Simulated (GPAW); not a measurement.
# Be₂C: how losses change with momentum transfer

Be₂C in the cubic space group Fm3̄m, a = 4.330 Å. GPAW computed the loss function with PBE in the random-phase approximation, with local fields, on 17 × 17 × 17 k-points and with Lorentzian lines of 0.30 eV full width. Each curve belongs to one momentum that the fast electron hands over, and is widened by a Gaussian of 0.8 eV, much as a spectrometer would do.

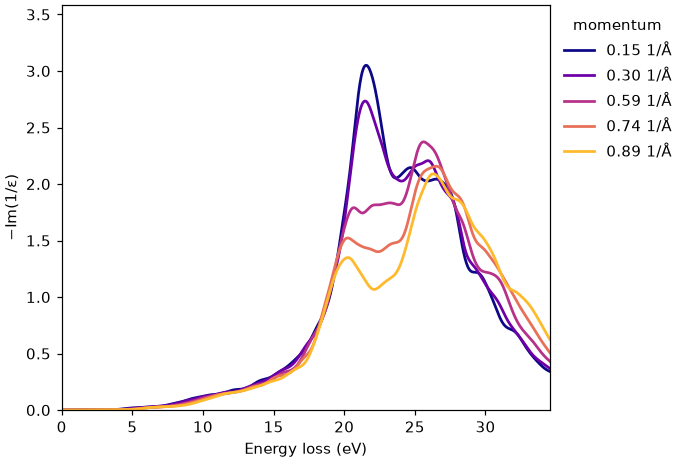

| momentum (1/Å) | highest point (eV) | its height |
| --- | --- | --- |
| 0.15 | 21.6 | 3.05 |
| 0.30 | 21.5 | 2.73 |
| 0.59 | 25.6 | 2.37 |
| 0.74 | 26.5 | 2.16 |
| 0.89 | 26.3 | 2.09 |

The highest point moves up with momentum, from 21.6 to 26.3 eV. Such a step can come from weight that passes from one maximum to another, rather than from one excitation that shifts. The momentum points along a body diagonal of the cube.

The run also holds a curve at 1.03 1/Å, not shown here.

Wall times in the study that this comes from, which may hold more runs than are used here (GPAW, PBE, Be2C, 3 atoms, cutoff 500 eV), all on 1 thread of Arm Neoverse V2, shared host:

| run | k-mesh | local-field cutoff | wall time |
| --- | --- | --- | --- |
| SCF | 9×9×9 | – | 3.4 s |
| states at fixed density | 17×17×17 | – | 27 s |
| loss spectrum | 17×17×17 | 50 eV | 39 s |

Each time is that of one step. Some steps read the files of earlier runs, which need not all be listed here.
